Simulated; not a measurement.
# Y on the Sc site in MgSc₂S₄: how the atoms around it move

Y on the Sc site in MgSc₂S₄, a crystal with space group Fd3̄m: charge state −1, in a supercell of 56 atoms whose total spin moment was set to 1 μB. The atoms were relaxed with PBEsol.

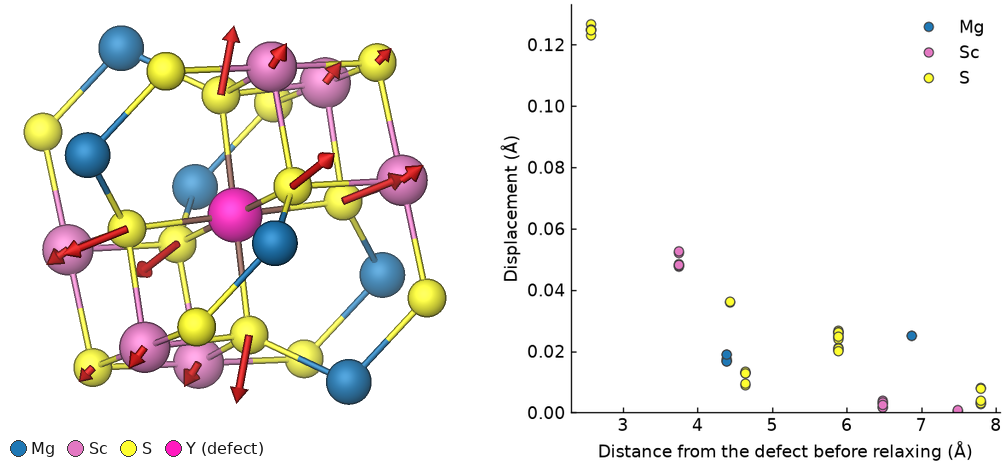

Left: the surroundings of the defect before relaxing, with arrows 12 times as long as the displacements. Right: how far each other atom moves.

The nearest neighbours of the Y atom are six S. Their distance from it grows from 2.56 to 2.68 Å on average. The largest displacement of another atom is 0.13 Å; beyond 5.3 Å, half the shortest distance between a defect and its periodic image, no atom moves by more than 0.03 Å.

Measured cost: 2.1 min on 4 threads of Arm Neoverse V1, shared host (relaxation of atoms, PBEsol, spin-polarised, YMg8Sc15S32, 56 atoms, charge -1, k-mesh 1×1×1, cutoff 420 eV).
